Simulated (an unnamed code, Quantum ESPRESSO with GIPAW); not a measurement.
**BaO: NMR parameters from first principles**

Aim: the magnetic shielding of every site in BaO.

Main program and level: Quantum ESPRESSO with GIPAW 8.0dev (patched build); DFT, PBE, plane-wave PAW (pslibrary 1.0.0 recipes), scalar-relativistic, GIPAW; a patched development version of the program.

The database entry behind the starting cell differs from later determinations by our own check (about 0.7 % short), so it need not match the best structure at ambient conditions.

## Step 1: The structure

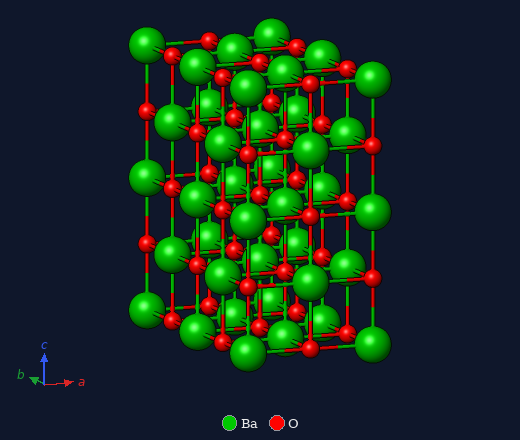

The starting structure, seen slightly off an axis (barium green, oxygen red). 1×2×2 cells are drawn. This picture shows the conventional cell, with its axes. Some periodic images of atoms are drawn too.

Structure file:

```cif
data_structure
_symmetry_space_group_name_H-M 'Fm-3m'
_symmetry_Int_Tables_number 225
_cell_length_a 5.5000
_cell_length_b 5.5000
_cell_length_c 5.5000
_cell_angle_alpha 90.000
_cell_angle_beta 90.000
_cell_angle_gamma 90.000
_cell_volume 166.38
loop_
_atom_site_label
_atom_site_type_symbol
_atom_site_symmetry_multiplicity
_atom_site_Wyckoff_symbol
_atom_site_fract_x
_atom_site_fract_y
_atom_site_fract_z
_atom_site_occupancy
Ba1 Ba 4 a 0.00000 0.00000 0.00000 1
O1 O 4 b 0.50000 0.00000 0.00000 1
```

The cell is an entry of the Crystallography Open Database; it need not be the form that is stable at ambient conditions.

## Step 2: Ground state

GIPAW is a response on top of the ground state, so the wavefunctions come first. Their errors pass straight into the induced current, hence the tight threshold. No empty states are asked for: the response is solved without them. The mesh has a spacing of 0.22 Å⁻¹ at most. The PAW files were made with ld1.x from the pslibrary 1.0.0 recipes, with GIPAW reconstruction switched on.

The input, scf.in:

```
&control
  calculation = 'scf'
  prefix = 'x'
  outdir = './tmp/'
  pseudo_dir = './'
/
&system
  ibrav = 0
  nat = 2
  ntyp = 2
  ecutwfc = 55
  ecutrho = 330
  nbnd = 8
/
&electrons
  conv_thr = 1.0d-10
  mixing_beta = 0.7
  electron_maxstep = 100
/
ATOMIC_SPECIES
  Ba 137.327 Ba.pbe-spn-kjpaw_psl.1.0.0-gipaw.UPF
  O 15.999 O.pbe-n-kjpaw_psl.1.0.0-gipaw.UPF
CELL_PARAMETERS angstrom
  0.00000000 2.75000000 2.75000000
  2.75000000 0.00000000 2.75000000
  2.75000000 2.75000000 0.00000000
ATOMIC_POSITIONS crystal
  Ba 0.00000000 0.00000000 0.00000000
  O 0.50000000 0.50000000 0.50000000
K_POINTS automatic
  9 9 9 0 0 0
```

Run with:

```sh
$ mpirun -np 4 pw.x -nk 4 -in scf.in > scf.out
```

What it wrote:

```text
[...]
as large as its charge; the limit is 4.5
     Functions over the limit replaced by smooth ones with the moment of the charge, as mend_augmentation asks: 4
     This moves results (see INPUT_PW). Waves and levels in the save fit builds from 8.0dev_s219 on
     using ibrav=0 with symmetry is DISCOURAGED, use correct ibrav instead

     bravais-lattice index     =            0
     lattice parameter (alat)  =       7.3493  a.u.
     unit-cell volume          =     280.6885 (a.u.)^3
     number of atoms/cell      =            2
     number of atomic types    =            2
     number of electrons       =        16.00
     number of Kohn-Sham states=            8
     kinetic-energy cutoff     =      55.0000  Ry
     charge density cutoff     =     330.0000  Ry
     scf convergence threshold =      1.0E-10
     mixing beta               =       0.7000
     number of iterations used =            8  plain     mixing
     Exchange-correlation= SLA-PW-PBX-PBC
                           (   1   4   3   4   0   0   0)
[...]
Ba               10.00   137.32700     Ba( 1.00)
     O                 6.00    15.99900     O ( 1.00)

     48 Sym. Ops., with inversion, found
[...]
number of k points=    35
[...]
Dense  grid:    28475 G-vectors     FFT dimensions: (  45,  45,  45)

     Smooth grid:    15473 G-vectors     FFT dimensions: (  36,  36,  36)

     Check: negative core charge=   -0.000002

     Initial potential from superposition of free atoms

     starting charge      15.9830, renormalised to      16.0000
     Starting wfcs are    9 randomized atomic wfcs

     Self-consistent Calculation

     iteration #  1     ecut=    55.00 Ry     beta= 0.70
     Davidson diagonalization with overlap
     ethr =  1.00E-02,  avg # of iterations =  1.0

     total energy              =    -477.24639486 Ry
     estimated scf accuracy    <       1.16161608 Ry

     iteration #  2     ecut=    55.00 Ry     beta= 0.70
     Davidson diagonalization with overlap
     ethr =  7.26E-03,  avg # of iterations =  6.2

     total energy              =    -477.46269717 Ry
     estimated scf accuracy    <       4.62378934 Ry

     iteration #  3     ecut=    55.00 Ry     beta= 0.70
     Davidson diagonalization with overlap
     ethr =  7.26E-03,  avg # of iterations =  5.1

     total energy              =    -477.66163913 Ry
     estimated scf accuracy    <       0.37189659 Ry

[...]
total energy              =    -478.05946479 Ry
[...]
iteration # 55     ecut=    55.00 Ry     beta= 0.70
     Davidson diagonalization with overlap
     ethr =  1.05E-12,  avg # of iterations =  1.0

     total energy              =    -478.05946479 Ry
     estimated scf accuracy    <          1.2E-10 Ry

     iteration # 56     ecut=    55.00 Ry     beta= 0.70
     Davidson diagonalization with overlap
     ethr =  7.51E-13,  avg # of iterations =  1.3

     End of self-consistent calculation
     [one-electron energies left out]

!    total energy              =    -478.05946479 Ry
     total all-electron energy =    -16421.999330 Ry
     estimated scf accuracy    <          6.2E-11 Ry

     The total energy is the sum of the following terms:
     one-electron contribution =      -7.55420118 Ry
     hartree contribution      =      14.49833725 Ry
     xc contribution           =     -27.88827350 Ry
     ewald contribution        =     -72.57513316 Ry
     one-center paw contrib.   =    -384.54019419 Ry

     convergence has been achieved in  56 iterations
[...]
JOB DONE.
```

The job ended after 21 s (4 MPI ranks of Arm Neoverse V2, shared host; peak memory 0.42 GiB).

It converged in 56 cycles to an estimated accuracy of 6e-11 Ry, on 35 irreducible k-points.

## Step 3: Shieldings

A uniform field breaks periodicity, so gipaw.x applies it as a wave of small q and takes the limit. It solves for the first-order states, builds the induced current and gets the field at each nucleus by Biot–Savart; the PAW spheres add what the smooth waves miss near the nuclei. pawproj makes the reconstruction use the PAW data sets' own projectors.

The input, nmr.in:

```
&inputgipaw
  job = 'nmr'
  prefix = 'x'
  tmp_dir = './tmp/'
  restart_mode = 'from_scratch'
  verbosity = 'low'
  q_gipaw = 0.01
  spline_ps = .true.
  conv_threshold = 1.0d-11
  use_nmr_macroscopic_shape = .false.
  pawproj(1) = .true.
  pawproj(2) = .true.
/
```

Run with:

```sh
$ mpirun -np 4 gipaw.x -in nmr.in > nmr.out
```

What it wrote:

```text
[banner, memory and clock lines left out]
[a note of our patched build left out]

     Parallelizing q-star over 1 images

     IMPORTANT: XC functional enforced from input :
     Exchange-correlation= PBE
                           (   1   4   3   4   0   0   0)
     Any further DFT definition will be discarded
     Please, verify this is what you really want

     In Ba.pbe-spn-kjpaw_psl.1.0.0-gipaw.UPF the largest augmentation function (projectors 4 and 5, L = 2) is 15.9 times
     as large as its charge; the limit is 4.5
     Functions over the limit replaced by smooth ones with the moment of the charge, as in the saved run: 4

     Check: negative core charge=   -0.000002
[...]
projs nearly linearly dependent: l=0  n1,n2= 1, 2  s=  0.99046270
[...]
alpha_pv=     51.7164 eV

     spline_ps is .false., expect some extrapolation errors

     q-space interpolation up to    66.00 Rydberg

     GIPAW job: nmr
     NMR macroscopic correction: no
[...]
Computing the magnetic susceptibility     isolve=0    ethr=  0.1000E-10
     Starting from scratch
     k-point #    1 of    35      pool #  1    cpu time:       0.6
[...]
End of magnetic susceptibility calculation

     f-sum rule (1st term):
           -18.3639         -0.0000         -0.0000
            -0.0000        -18.3639         -0.0000
            -0.0000         -0.0000        -18.3639

     f-sum rule (2nd term):
             0.1359         -0.0000         -0.0000
            -0.0000          0.1359         -0.0000
            -0.0000         -0.0000          0.1359

     f-sum rule (should be   -18.2281):
           -18.2280         -0.0000         -0.0000
            -0.0000        -18.2280         -0.0000
            -0.0000         -0.0000        -18.2280

[... susceptibilities left out ...]
     Contributions to the NMR chemical shifts: -------------------------------

     Macroscopic shape contribution in ppm:                    0.00
             0.0000          0.0000          0.0000
             0.0000          0.0000          0.0000
             0.0000          0.0000          0.0000

     Core contribution in ppm:

     Atom  1  Ba  pos: (  0.000000  0.000000  0.000000)  core sigma:        6129.78
     Atom  2  O   pos: (  0.707107  0.707107  0.707107)  core sigma:         271.07

     Bare contribution in ppm:

     Atom  1  Ba  pos: (  0.000000  0.000000  0.000000)  bare sigma:          79.88
[...]
Atom  2  O   pos: (  0.707107  0.707107  0.707107)  bare sigma:        -145.07
[...]
Diamagnetic contribution in ppm:

     Atom  1  Ba  pos: (  0.000000  0.000000  0.000000)  dia sigma:         -38.79
[...]
Atom  2  O   pos: (  0.707107  0.707107  0.707107)  dia sigma:          16.80
[...]
Paramagnetic contribution in ppm:

     Atom  1  Ba  pos: (  0.000000  0.000000  0.000000)  para sigma:       -4160.41
[...]
Atom  2  O   pos: (  0.707107  0.707107  0.707107)  para sigma:        -398.11
[...]
Paramagnetic US occ-occ contribution in ppm:

     Atom  1  Ba  pos: (  0.000000  0.000000  0.000000)  para_oo sigma:          -9.10
[...]
Atom  2  O   pos: (  0.707107  0.707107  0.707107)  para_oo sigma:           2.36
[...]
Paramagnetic US L_R Q_R contribution in ppm:

     Atom  1  Ba  pos: (  0.000000  0.000000  0.000000)  para_lq sigma:        2421.91
[...]
Atom  2  O   pos: (  0.707107  0.707107  0.707107)  para_lq sigma:        -218.91
[...]
Total NMR chemical shifts in ppm: ---------------------------------------
     (adopting the Simpson convention for anisotropy and asymmetry)-----------

     Atom  1  Ba  pos: (  0.000000  0.000000  0.000000)  Total sigma:        4423.27
          4423.2736          0.0000         -0.0000
             0.0000       4423.2736         -0.0000
            -0.0000         -0.0000       4423.2736

     Ba      1    anisotropy:      0.00    eta:    0.0000
[...]
Atom  2  O   pos: (  0.707107  0.707107  0.707107)  Total sigma:        -471.84
          -471.8426          0.0000          0.0000
             0.0000       -471.8426         -0.0000
             0.0000         -0.0000       -471.8426

     O       2    anisotropy:      0.00    eta:    0.0000
[...]
```

It took 64 s on 4 MPI ranks; peak memory 0.28 GiB; 4.3 min of CPU time.

The f-sum rule is met to 1.0e-4 of 18.2 (5.5e-4 %). Converged shieldings require that this miss be small, but a small miss does not prove them. This build smooths some augmentation functions of the files as it reads them, which, it says, moves results; by how much was not measured here.

From the symmetric part of each tensor, with principal values σ11 ≤ σ22 ≤ σ33: σ_iso is their mean, the span is σ33 − σ11 and the skew 3(σ_iso − σ22)/span. (gipaw.x prints an anisotropy in another convention.)

```
site  atom no.  atoms in cell  σ_iso (ppm)  span (ppm)  skew
  Ba         1              1         4423           0     -
   O         2              1       -471.8         0.0     -
```

The macroscopic shape term is switched off. For a spherical sample the valence susceptibility of this run would add about 5 ppm to every site, a rough estimate, since the susceptibility converges slowly and lacks part of the PAW terms. Differences within the crystal don't depend on it, but shieldings of different compounds can't be compared to better than a few ppm without it.

Ba and O sit on cubic site symmetry, where the tensor must be isotropic.

How the isotropic values are made up (ppm). The core part is that of the free atom's core; bare is the current of the smooth valence states; the last two are what the PAW spheres add to the diamagnetic and the paramagnetic current:

```
site    core    bare  reconstruction, dia  reconstruction, para
  Ba  6129.8    79.9                -38.8               -1747.6
   O   271.1  -145.1                 16.8                -614.7
```

The quadrupolar nuclei (17O and 137Ba) sit on sites where the field gradient vanishes by symmetry, so they have no quadrupolar coupling.

## Step 4: Sites, surroundings and shifts

Covalently bonded atoms count as neighbours within 1.18 times the sum of their radii. Otherwise a cation's neighbours lie within 1.2 times its shortest bond (1.3 for large cations, each anion's radius taken off where they differ), and an anion's are the cations that count it.

```
site  atom no.  atoms in cell  surroundings  bonds (Å)  σ_iso (ppm)
  Ba         1              1          BaO6      2.750         4423
   O         2              1  bound to Ba6      2.750       -471.8
```

## Step 5: Other settings and structures

Each row names what was changed: another mesh tests the sampling of the zone; another functional shows how far the paramagnetic term hangs on the exchange-correlation form; another cutoff tests the basis.

Changes of σ_iso (ppm) against the run above (PBE, cutoffs 55 and 330 Ry, mesh 9×9×9, 5.6 min). Times are CPU times of pw.x and gipaw.x together, on 4 MPI ranks of Arm Neoverse V2, shared host; on a shared host they are rough.

```
                                      run  CPU time  f-sum miss      Ba      O
                            mesh 11×11×11   8.8 min      2.0e-4    +0.2   +0.0
                                      LDA   4.8 min      2.0e-4  -112.7  -41.4
cutoffs 40 and 330 Ry (coarse on purpose)   3.9 min      0.0072    +2.4   +2.2
           mesh 6×6×6 (coarse on purpose)   2.8 min      0.0031    -5.0   -1.0
                                 Wu-Cohen   5.4 min      2.0e-4   -57.6  -27.4
```

The largest move is -112.7 ppm, on Ba, from LDA.

## Step 6: Summary of results

- 17O shielding without shape term: -471.8 ppm
- 137Ba shielding without shape term: 4423 ppm

17O has one site (bound to Ba6), with isotropic shielding -471.8 ppm (shape term left out). A shift needs a reference, δ = σ_ref − σ, fixed on measured compounds; with this compound left out, the line does not reach these shieldings, so none is given. Going to mesh 11×11×11 changes no isotropic shielding by more than 0.18 ppm, so the main run is converged in that respect. A higher cutoff was not carried through on these files. The cheaper run with cutoffs 40 and 330 Ry takes about 70 % of the time and is off by 2.2 ppm on O. The largest change with the functional is 112.7 ppm in absolute shielding; part of that drops out once each functional has its own reference line. Spin-orbit coupling is missing, which matters for Ba. The scalar-relativistic files are used with non-relativistic response operators, which weighs most on the heavy atoms' own shieldings. This build of gipaw.x prints that it is not audited and that its numbers are no references by themselves. It also reports spline_ps as false although the input sets it; why was not traced.

[Banner, clock, file and message-heading lines were taken out of the pw.x and gipaw.x logs.]

[Logs are printed without paths, hosts, clocks, repeated set-up lines and the standing remarks that a program may print on its own settings, such as how far it seeks lower states.]

[Hosts, paths, dates, database ids (printed as entryN), source tags and the programs' standing remarks are cut or masked in the printed files.]

[Where no reference line passes its bar on scatter, no shift is given, so a measured shift of this compound may stand uncompared.]
